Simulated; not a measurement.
# C₂H₁₀InN: one molecule under many settings

Aim: run C₂H₁₀InN under a spread of inputs, and see what each costs and gives.

Method: the settings change from run to run; program: unnamed code, Gaussian basis.

### 1 The geometry

The geometry comes from an earlier relaxation with PBE0-D4 in a triple-zeta def2 set; it is a stationary point, not always the lowest conformer. In takes a core potential in def2 sets; no spin-orbit term is included.

SMILES `[CH3][InH-]([CH3])[NH3+]`, 14 atoms, charge 0, spin multiplicity 1.

Atoms are counted from 1 here; the program's logs count them from 0.

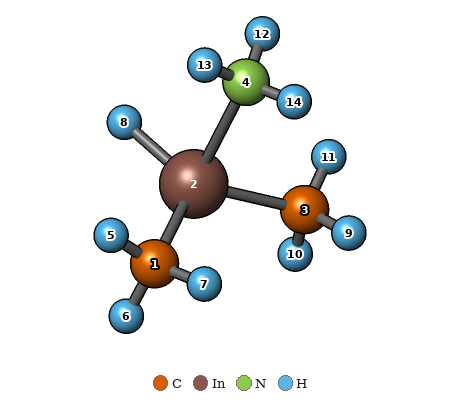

The structure; carbon orange, indium brown, nitrogen green, hydrogen blue; atoms are numbered from 1 in the order of the file.

### 2 B97M-V/def2-mTZVP

in.yaml

```yaml
crystal:
  periodic: [false, false, false]
  atoms:
    - {symbol: C, position_ang: [-1.004355, 1.540283, -1.032328]}
    - {symbol: In, position_ang: [-0.509695, 0.216752, 0.619675]}
    - {symbol: C, position_ang: [1.492995, 0.304765, 1.460614]}
    - {symbol: N, position_ang: [-0.153756, -1.768677, -0.719632]}
    - {symbol: H, position_ang: [-1.878447, 1.184559, -1.582746]}
    - {symbol: H, position_ang: [-1.235935, 2.541415, -0.660799]}
    - {symbol: H, position_ang: [-0.167612, 1.633330, -1.728966]}
    - {symbol: H, position_ang: [-1.801641, -0.465393, 1.576148]}
    - {symbol: H, position_ang: [2.242856, 0.464359, 0.681838]}
    - {symbol: H, position_ang: [1.571983, 1.133768, 2.168094]}
    - {symbol: H, position_ang: [1.740885, -0.612063, 2.000616]}
    - {symbol: H, position_ang: [-0.014587, -2.578183, -0.126492]}
    - {symbol: H, position_ang: [-0.955766, -1.950423, -1.311487]}
    - {symbol: H, position_ang: [0.660073, -1.673693, -1.315635]}
basis:
  gaussian: {orbitals: def2-mTZVP}
hamiltonian: {xc: {name: B97M-V}}
```

On the command line:

```bash
dft run in.yaml --threads 2 --pin off --events-out ev --progress --plain --max-ram 32768MiB --backend cpu
```

The log of the run:

```text
Functional definition: B97M-V
  name "B97M-V"
  cite "Mardirossian & Head-Gordon, J. Chem. Phys. 142, 074111 (2015) doi:10.1063/1.4907719"
  cite "Becke, J. Chem. Phys. 107, 8554 (1997) doi:10.1063/1.475007"
  cite "Vydrov & Van Voorhis, J. Chem. Phys. 133, 244103 (2010) doi:10.1063/1.3521275"
  # Of w^i u^j: cxij and so on, Table III.
  parameter cx00 = 1.000
  parameter cx01 = 1.308
  parameter cx02 = 1.901
  parameter cx10 = 0.416
  parameter cx11 = 3.070
  parameter css00 = 1.000
  parameter css02 = -1.855
  parameter css10 = -5.668
  parameter css32 = -20.497
  parameter css42 = -20.364
  parameter cos00 = 1.000
  parameter cos01 = 1.573
  parameter cos03 = -6.298
  parameter cos10 = 2.535
  parameter cos32 = -6.427
  parameter b = 6.0
  parameter c = 0.01
  gx(w, u) = cx00 + cx01*u + cx02*u^2 + (cx10 + cx11*u)*w
  gss(w, u) = css00 + css02*u^2 + css10*w + (css32*w^3 + css42*w^4)*u^2
  gos(w, u) = cos00 + cos01*u + cos03*u^3 + cos10*w + cos32*w^3*u^2
  exchange = spin_sum(e_x_unif_s*gx(b97_w, b97_u_x))
  correlation = spin_sum(e_c_pw_mod_same_spin*gss(b97_w, b97_u_same))
      + integral(e_c_pw_mod_opposite_spin*gos(b97_w_opposite, b97_u_opposite)) + vv10(b, c)
1310 factors; their error is unknown
mean field evaluation 1: about -8881.6517 eV, gradient 9.5e1 eV
mean field evaluation 2: about -8856.1880 eV, gradient 1.3e2 eV
mean field evaluation 4: about -8901.7838 eV, gradient 5.8e0 eV
mean field evaluation 8: about -8901.8862 eV, gradient 3.3e-1 eV
mean field evaluation 16: about -8901.8218 eV, gradient 7.8e-4 eV
mean field -8901.82176256 eV, -327.1359159027 hartree, gradient 3.1e-5 eV, S^2 0.000000; 0 other end points of the search recorded, 0 dependent functions left out
reference -8901.82184712 eV, -327.1359190103 hartree; 25, 25 occupied and 98, 98 virtual orbitals, 1310 factors
Total energy: -8901.82184712 eV, -327.1359190103 hartree
```

It took 9.5 s on 2 threads, shared host.

### 3 revPBE0/def2-SVP

in.yaml, as its differences from that of step 2:

```diff
@@ -18,3 +18,3 @@
 basis:
-  gaussian: {orbitals: def2-mTZVP}
-hamiltonian: {xc: {name: B97M-V}}
+  gaussian: {orbitals: def2-SVP}
+hamiltonian: {xc: {name: revPBE0}}
```

Same command.

The log of the run:

```text
Functional definition: revPBE0
  name "revPBE0"
  cite "Zhang & Yang, Phys. Rev. Lett. 80, 890 (1998) doi:10.1103/PhysRevLett.80.890"
  cite "Adamo & Barone, J. Chem. Phys. 110, 6158 (1999) doi:10.1063/1.478522"
  cite "Perdew, Burke & Ernzerhof, Phys. Rev. Lett. 77, 3865 (1996) doi:10.1103/PhysRevLett.77.3865"
  parameter a = 0.25
  parameter kappa = 1.245
  parameter beta = 0.06672455060314922
  exchange = (1 - a)*pbe_x(kappa = kappa, mu = beta*pi^2/3) + a*exact_x
  correlation = pbe_c(beta = beta)
1435 factors; their error is unknown
mean field evaluation 1: about -8885.2674 eV, gradient 7.3e1 eV
mean field evaluation 2: about -8878.9745 eV, gradient 8.4e1 eV
mean field evaluation 4: about -8897.5935 eV, gradient 2.2e0 eV
mean field evaluation 8: about -8897.6945 eV, gradient 3.6e-2 eV
mean field -8897.69448666 eV, -326.9842413107 hartree, gradient 7.8e-5 eV, S^2 0.000000; 0 other end points of the search recorded, 0 dependent functions left out
reference -8897.69453281 eV, -326.9842430066 hartree; 25, 25 occupied and 93, 93 virtual orbitals, 1435 factors
Total energy: -8897.69453281 eV, -326.9842430066 hartree
```

Run time: 2.6 s. Hardware: 2 threads, shared host.

### 4 PBE0/x2c-TZVPPall

Set apart from the defaults: unrestricted orbitals, atoms shaken by 0.03 Å.

in.yaml

```yaml
crystal:
  periodic: [false, false, false]
  atoms:
    - {symbol: C, position_ang: [-0.997268, 1.597468, -1.047057]}
    - {symbol: In, position_ang: [-0.510386, 0.227512, 0.615986]}
    - {symbol: C, position_ang: [1.510484, 0.296368, 1.504520]}
    - {symbol: N, position_ang: [-0.131207, -1.749649, -0.713376]}
    - {symbol: H, position_ang: [-1.867060, 1.177196, -1.599658]}
    - {symbol: H, position_ang: [-1.224757, 2.552001, -0.658631]}
    - {symbol: H, position_ang: [-0.170574, 1.652169, -1.701258]}
    - {symbol: H, position_ang: [-1.795281, -0.456995, 1.556282]}
    - {symbol: H, position_ang: [2.250522, 0.510416, 0.726851]}
    - {symbol: H, position_ang: [1.557105, 1.149788, 2.171472]}
    - {symbol: H, position_ang: [1.704447, -0.620491, 2.066023]}
    - {symbol: H, position_ang: [-0.075472, -2.595115, -0.182478]}
    - {symbol: H, position_ang: [-0.918304, -1.962404, -1.354809]}
    - {symbol: H, position_ang: [0.655108, -1.729370, -1.377282]}
basis:
  gaussian: {orbitals: x2c-TZVPPall}
magnetization: {spin_polarized: true, initial_magnetization: 0}
hamiltonian: {xc: {name: PBE0}}
output: {forces: true}
```

The command is unchanged.

The log of the run, cut to the lines that bear on the results:

```text
Functional definition: PBE0
  name "PBE0"
  cite "Adamo & Barone, J. Chem. Phys. 110, 6158 (1999) doi:10.1063/1.478522"
  cite "Perdew, Burke & Ernzerhof, Phys. Rev. Lett. 77, 3865 (1996) doi:10.1103/PhysRevLett.77.3865"
  parent pbe
[...]
1787 factors; their error is unknown
[...]
mean field -163748.24277592 eV, -6017.6369294698 hartree, gradient 2.5e-5 eV, S^2 0.000000; 0 other end points of the search recorded, 0 dependent functions left out
[...]
reference -163748.24281606 eV, -6017.6369309448 hartree; 39, 39 occupied and 254, 254 virtual orbitals, 1787 factors
Total energy: -163748.24281606 eV, -6017.6369309448 hartree
Relativity: scalar
Atom 0 at    -0.997268     1.597468    -1.047057 Å, force    -1.024222    -1.962119     0.320445 eV/Å
Atom 1 at    -0.510386     0.227512     0.615986 Å, force     0.367085     0.264130    -0.126578 eV/Å
[...]
Atom 4 at    -1.867060     1.177196    -1.599658 Å, force     0.461641     0.438876     0.339177 eV/Å
Atom 5 at    -1.224757     2.552001    -0.658631 Å, force    -0.361469     1.155572     0.328866 eV/Å
Atom 6 at    -0.170574     1.652169    -1.701258 Å, force     0.983295     0.188718    -0.816296 eV/Å
Atom 7 at    -1.795281    -0.456995     1.556282 Å, force    -0.143216    -0.081982     0.081829 eV/Å
Atom 8 at     2.250522     0.510416     0.726851 Å, force     0.033593    -0.409408     0.096178 eV/Å
Atom 9 at     1.557105     1.149788     2.171472 Å, force    -0.045933     0.093025     0.363013 eV/Å
Atom 10 at     1.704447    -0.620491     2.066023 Å, force     0.233486     0.140662    -0.146809 eV/Å
Atom 11 at    -0.075472    -2.595115    -0.182478 Å, force     0.438208    -0.463105     0.567781 eV/Å
Atom 12 at    -0.918304    -1.962404    -1.354809 Å, force     0.322757     0.515113     0.617613 eV/Å
Atom 13 at     0.655108    -1.729370    -1.377282 Å, force    -0.127381     0.033536     0.748559 eV/Å
Dipole moment:     0.155063    -0.748009    -0.571316 e Å
```

Wall time 25 s (2 threads, shared host); peak memory 1.3 GiB.

Largest force 2.236 eV/Å, dipole 4.58 D, ⟨S²⟩ 0.000.

### 5 HSE06/def2-TZVPD

This run has charge +1, multiplicity 2, atoms shaken by 0.15 Å, relativity set to scalar.

in.yaml

```yaml
crystal:
  periodic: [false, false, false]
  atoms:
    - {symbol: C, position_ang: [-0.944981, 1.529161, -1.041917]}
    - {symbol: In, position_ang: [-0.304523, 0.093965, 0.662560]}
    - {symbol: C, position_ang: [1.482427, 0.153694, 1.547543]}
    - {symbol: N, position_ang: [-0.066419, -1.448734, -0.862344]}
    - {symbol: H, position_ang: [-1.874533, 1.217846, -1.566211]}
    - {symbol: H, position_ang: [-1.436339, 2.379259, -0.726562]}
    - {symbol: H, position_ang: [-0.079001, 1.592181, -2.108351]}
    - {symbol: H, position_ang: [-1.804108, -0.475662, 1.401311]}
    - {symbol: H, position_ang: [2.315218, 0.486929, 0.294367]}
    - {symbol: H, position_ang: [1.740588, 0.926488, 2.251665]}
    - {symbol: H, position_ang: [1.955097, -0.810805, 2.179592]}
    - {symbol: H, position_ang: [0.031834, -2.425082, 0.183796]}
    - {symbol: H, position_ang: [-1.074754, -2.016304, -1.176350]}
    - {symbol: H, position_ang: [0.596761, -1.736587, -1.559674]}
basis:
  gaussian: {orbitals: def2-TZVPD}
total_charge: 1
magnetization: {spin_polarized: true, initial_magnetization: 1}
hamiltonian: {xc: {name: HSE06}, pseudopotentials: {relativity: scalar}}
output: {forces: true}
```

The command is unchanged.

The log of the run:

```text
Functional definition: HSE06
  name "HSE06"
  cite "Heyd, Scuseria & Ernzerhof, J. Chem. Phys. 118, 8207 (2003) doi:10.1063/1.1564060"
  cite "Krukau, Vydrov, Izmaylov & Scuseria, J. Chem. Phys. 125, 224106 (2006) doi:10.1063/1.2404663"
  cite "Heyd & Scuseria, J. Chem. Phys. 120, 7274 (2004) doi:10.1063/1.1668634"
  cite "Ernzerhof & Perdew, J. Chem. Phys. 109, 3313 (1998) doi:10.1063/1.476928"
  cite "Perdew, Burke & Ernzerhof, Phys. Rev. Lett. 77, 3865 (1996) doi:10.1103/PhysRevLett.77.3865"
  parent pbe
  parameter a = 0.25
  parameter omega = 0.11/bohr
  # The whole range is PBE's own exchange, as in plane waves. The composition of these papers is wPBEh.
  exchange = pbe_x - a*pbe_x_sr(omega) + a*exact_x_sr(omega)
  correlation = pbe_c
1550 factors; their error is unknown
244 factors; integrals over basis functions are off by at most 4.2e-7 eV
mean field evaluation 1: about -8853.6456 eV, gradient 8.2e1 eV
mean field evaluation 2: about -8784.0985 eV, gradient 1.3e2 eV
mean field evaluation 4: about -8882.6007 eV, gradient 2.1e1 eV
mean field evaluation 8: about -8884.9275 eV, gradient 1.5e0 eV
mean field evaluation 16: about -8884.9645 eV, gradient 1.7e-2 eV
mean field evaluation 32: about -8884.7294 eV, gradient 1.1e0 eV
mean field -8884.96446586 eV, -326.5164216751 hartree, gradient 3.2e-5 eV, S^2 0.765779; 3 other end points of the search recorded, 0 dependent functions left out
the calculation of the forces begins
reference -8884.96452490 eV, -326.5164238448 hartree; 25, 24 occupied and 232, 233 virtual orbitals, 1550 factors
Total energy: -8884.96452490 eV, -326.5164238448 hartree
Relativity: scalar
Atom 0 at    -0.944981     1.529161    -1.041917 Å, force     0.872579    -1.268353    -5.680623 eV/Å
Atom 1 at    -0.304523     0.093965     0.662560 Å, force    -1.276858     0.517174    -0.054531 eV/Å
Atom 2 at     1.482427     0.153694     1.547543 Å, force     5.197324    -1.469148    -0.642269 eV/Å
Atom 3 at    -0.066419    -1.448734    -0.862344 Å, force    -4.490254    -6.659937     3.000578 eV/Å
Atom 4 at    -1.874533     1.217846    -1.566211 Å, force     0.578051    -1.290566     0.138953 eV/Å
Atom 5 at    -1.436339     2.379259    -0.726562 Å, force     0.316436     2.732219     1.807334 eV/Å
Atom 6 at    -0.079001     1.592181    -2.108351 Å, force    -2.217265    -0.184648     4.053508 eV/Å
Atom 7 at    -1.804108    -0.475662     1.401311 Å, force    -0.208413     0.365415    -0.389364 eV/Å
Atom 8 at     2.315218     0.486929     0.294367 Å, force    -2.012026    -1.172669     3.787071 eV/Å
Atom 9 at     1.740588     0.926488     2.251665 Å, force    -0.124482     0.812124    -0.088492 eV/Å
Atom 10 at     1.955097    -0.810805     2.179592 Å, force    -1.209668     2.141656    -2.426023 eV/Å
Atom 11 at     0.031834    -2.425082     0.183796 Å, force     0.319262     3.254214    -3.934722 eV/Å
Atom 12 at    -1.074754    -2.016304    -1.176350 Å, force     3.511621     2.505362     0.654550 eV/Å
Atom 13 at     0.596761    -1.736587    -1.559674 Å, force     0.743693    -0.282844    -0.225970 eV/Å
Dipole moment:    -0.145029    -0.515899    -0.705036 e Å
```

It took 35 s on 2 threads, shared host; peak memory 1.1 GiB.

Largest force 8.574 eV/Å, ⟨S²⟩ 0.766.

### 6 B3LYP5/def2-mTZVP

Set apart from the defaults: charge +1, multiplicity 2.

in.yaml

```yaml
crystal:
  periodic: [false, false, false]
  atoms:
    - {symbol: C, position_ang: [-1.004355, 1.540283, -1.032328]}
    - {symbol: In, position_ang: [-0.509695, 0.216752, 0.619675]}
    - {symbol: C, position_ang: [1.492995, 0.304765, 1.460614]}
    - {symbol: N, position_ang: [-0.153756, -1.768677, -0.719632]}
    - {symbol: H, position_ang: [-1.878447, 1.184559, -1.582746]}
    - {symbol: H, position_ang: [-1.235935, 2.541415, -0.660799]}
    - {symbol: H, position_ang: [-0.167612, 1.633330, -1.728966]}
    - {symbol: H, position_ang: [-1.801641, -0.465393, 1.576148]}
    - {symbol: H, position_ang: [2.242856, 0.464359, 0.681838]}
    - {symbol: H, position_ang: [1.571983, 1.133768, 2.168094]}
    - {symbol: H, position_ang: [1.740885, -0.612063, 2.000616]}
    - {symbol: H, position_ang: [-0.014587, -2.578183, -0.126492]}
    - {symbol: H, position_ang: [-0.955766, -1.950423, -1.311487]}
    - {symbol: H, position_ang: [0.660073, -1.673693, -1.315635]}
basis:
  gaussian: {orbitals: def2-mTZVP}
total_charge: 1
magnetization: {spin_polarized: true, initial_magnetization: 1}
hamiltonian: {xc: {name: B3LYP5}}
output: {forces: true}
```

Same command.

The log of the run, cut to the lines that bear on the results:

```text
Functional definition: B3LYP5
  name "B3LYP5"
  cite "Stephens, Devlin, Chabalowski & Frisch, J. Phys. Chem. 98, 11623 (1994) doi:10.1021/j100096a001"
  cite "Becke, Phys. Rev. A 38, 3098 (1988) doi:10.1103/PhysRevA.38.3098"
  cite "Lee, Yang & Parr, Phys. Rev. B 37, 785 (1988) doi:10.1103/PhysRevB.37.785"
  cite "Vosko, Wilk & Nusair, Can. J. Phys. 58, 1200 (1980) doi:10.1139/p80-159"
[...]
1304 factors; integrals over basis functions are off by at most 1.0e-3 eV
[...]
mean field -8890.95022365 eV, -326.7363942167 hartree, gradient 2.7e-5 eV, S^2 0.765318; 3 other end points of the search recorded, 0 dependent functions left out
[...]
reference -8890.95051855 eV, -326.7364050541 hartree; 25, 24 occupied and 98, 99 virtual orbitals, 1304 factors
Total energy: -8890.95051855 eV, -326.7364050541 hartree
[...]
Atom 4 at    -1.878447     1.184559    -1.582746 Å, force    -0.036724    -0.694203     0.517810 eV/Å
Atom 5 at    -1.235935     2.541415    -0.660799 Å, force     0.135686    -0.196702     0.450607 eV/Å
Atom 6 at    -0.167612     1.633330    -1.728966 Å, force     0.094220    -0.195363     0.249804 eV/Å
Atom 7 at    -1.801641    -0.465393     1.576148 Å, force     0.150580     0.184561    -0.061060 eV/Å
Atom 8 at     2.242856     0.464359     0.681838 Å, force    -0.295876    -0.001062    -0.135766 eV/Å
Atom 9 at     1.571983     1.133768     2.168094 Å, force    -0.481073     0.105996    -0.157163 eV/Å
Atom 10 at     1.740885    -0.612063     2.000616 Å, force    -0.766656    -0.331991    -0.225041 eV/Å
Atom 11 at    -0.014587    -2.578183    -0.126492 Å, force    -0.005584    -0.269354     0.031892 eV/Å
Atom 12 at    -0.955766    -1.950423    -1.311487 Å, force    -0.136015    -0.188148    -0.155987 eV/Å
Atom 13 at     0.660073    -1.673693    -1.315635 Å, force     0.142678    -0.184075    -0.220878 eV/Å
Dipole moment:     0.426728    -0.312346    -0.581727 e Å
```

Run time: 16 s. Hardware: 2 threads, shared host.

Largest force 2.789 eV/Å, ⟨S²⟩ 0.765.

### 7 wB97M-V/def2-TZVPP

Set apart from the defaults: multiplicity 3, coordinates scaled by 1.12.

in.yaml

```yaml
crystal:
  periodic: [false, false, false]
  atoms:
    - {symbol: C, position_ang: [-1.124877, 1.725117, -1.156207]}
    - {symbol: In, position_ang: [-0.570858, 0.242763, 0.694036]}
    - {symbol: C, position_ang: [1.672155, 0.341336, 1.635887]}
    - {symbol: N, position_ang: [-0.172207, -1.980918, -0.805987]}
    - {symbol: H, position_ang: [-2.103861, 1.326706, -1.772675]}
    - {symbol: H, position_ang: [-1.384248, 2.846385, -0.740095]}
    - {symbol: H, position_ang: [-0.187726, 1.829330, -1.936441]}
    - {symbol: H, position_ang: [-2.017837, -0.521240, 1.765286]}
    - {symbol: H, position_ang: [2.511999, 0.520082, 0.763659]}
    - {symbol: H, position_ang: [1.760621, 1.269820, 2.428265]}
    - {symbol: H, position_ang: [1.949792, -0.685510, 2.240690]}
    - {symbol: H, position_ang: [-0.016337, -2.887565, -0.141671]}
    - {symbol: H, position_ang: [-1.070458, -2.184473, -1.468865]}
    - {symbol: H, position_ang: [0.739282, -1.874536, -1.473511]}
basis:
  gaussian: {orbitals: def2-TZVPP}
magnetization: {spin_polarized: true, initial_magnetization: 2}
hamiltonian: {xc: {name: wB97M-V}}
output: {forces: true}
```

The command is unchanged.

The log of the run:

```text
Functional definition: wB97M-V
  name "wB97M-V"
  cite "Mardirossian & Head-Gordon, J. Chem. Phys. 144, 214110 (2016) doi:10.1063/1.4952647"
  cite "Becke, J. Chem. Phys. 107, 8554 (1997) doi:10.1063/1.475007"
  cite "Vydrov & Van Voorhis, J. Chem. Phys. 133, 244103 (2010) doi:10.1063/1.3521275"
  # Of w^i u^j: cxij and so on, Table III.
  parameter omega = 0.3/bohr
  parameter cx = 0.15
  parameter cx01 = 1.007
  parameter cx10 = 0.259
  parameter css00 = 0.443
  parameter css04 = -1.437
  parameter css10 = -4.535
  parameter css20 = -3.390
  parameter css43 = 4.278
  parameter cos00 = 1.000
  parameter cos10 = 1.358
  parameter cos20 = 2.924
  parameter cos21 = -8.812
  parameter cos60 = -1.390
  parameter cos61 = 9.142
  parameter b = 6.0
  parameter c = 0.01
  gx(w, u) = 1 - cx + cx01*u + cx10*w
  gss(w, u) = css00 + css04*u^4 + css10*w + css20*w^2 + css43*w^4*u^3
  gos(w, u) = cos00 + cos10*w + (cos20 + cos21*u)*w^2 + (cos60 + cos61*u)*w^6
  exchange = spin_sum(e_x_unif_sr(omega)*gx(b97_w, b97_u_x)) + cx*exact_x_sr(omega) + exact_x_lr(omega)
  correlation = spin_sum(e_c_pw_mod_same_spin*gss(b97_w, b97_u_same))
      + integral(e_c_pw_mod_opposite_spin*gos(b97_w_opposite, b97_u_opposite)) + vv10(b, c)
1529 factors; their error is unknown
405 factors; integrals over basis functions are off by at most 1.1e-5 eV
mean field evaluation 1: about -8882.6689 eV, gradient 4.2e1 eV
mean field evaluation 2: about -8882.4501 eV, gradient 4.3e1 eV
mean field evaluation 4: about -8890.9815 eV, gradient 1.5e0 eV
mean field evaluation 8: about -8891.0346 eV, gradient 2.6e-1 eV
mean field evaluation 16: about -8891.0560 eV, gradient 3.9e-2 eV
mean field evaluation 32: about -8891.0993 eV, gradient 2.1e0 eV
mean field evaluation 64: about -8891.2492 eV, gradient 7.6e-1 eV
mean field -8891.38661359 eV, -326.7524312513 hartree, gradient 1.4e-6 eV, S^2 2.014260; 8 other end points of the search recorded, 0 dependent functions left out
the calculation of the forces begins
reference -8891.38669651 eV, -326.7524342983 hartree; 26, 24 occupied and 257, 259 virtual orbitals, 1529 factors
Total energy: -8891.38669651 eV, -326.7524342983 hartree
Atom 0 at    -1.124877     1.725117    -1.156207 Å, force    -0.568440     2.320913    -2.720614 eV/Å
Atom 1 at    -0.570858     0.242763     0.694036 Å, force    -2.170888    -0.219076    -0.437921 eV/Å
Atom 2 at     1.672155     0.341336     1.635887 Å, force     5.975100     0.457060     2.425905 eV/Å
Atom 3 at    -0.172207    -1.980918    -0.805987 Å, force     0.399234    -2.404892    -1.552501 eV/Å
Atom 4 at    -2.103861     1.326706    -1.772675 Å, force     2.362424     0.758437     1.588885 eV/Å
Atom 5 at    -1.384248     2.846385    -0.740095 Å, force     0.703913    -2.861488    -0.863459 eV/Å
Atom 6 at    -0.187726     1.829330    -1.936441 Å, force    -2.344853    -0.327368     2.019683 eV/Å
Atom 7 at    -2.017837    -0.521240     1.765286 Å, force     0.453024     0.073276    -0.356644 eV/Å
Atom 8 at     2.511999     0.520082     0.763659 Å, force    -2.432867    -0.457111     1.855150 eV/Å
Atom 9 at     1.760621     1.269820     2.428265 Å, force    -0.727104    -2.152545    -2.064224 eV/Å
Atom 10 at     1.949792    -0.685510     2.240690 Å, force    -1.149483     2.227590    -1.602230 eV/Å
Atom 11 at    -0.016337    -2.887565    -0.141671 Å, force    -0.500578     2.769522    -2.409615 eV/Å
Atom 12 at    -1.070458    -2.184473    -1.468865 Å, force     3.046710     0.410339     2.040175 eV/Å
Atom 13 at     0.739282    -1.874536    -1.473511 Å, force    -3.046193    -0.594660     2.077411 eV/Å
Dipole moment:     0.593433    -0.595674    -0.412229 e Å
```

Run time: 3.6 min. Hardware: 2 threads, shared host; peak memory 1.8 GiB.

Largest force 6.465 eV/Å, dipole 4.50 D, ⟨S²⟩ 2.014.

(Continued in part 2 of 2.)
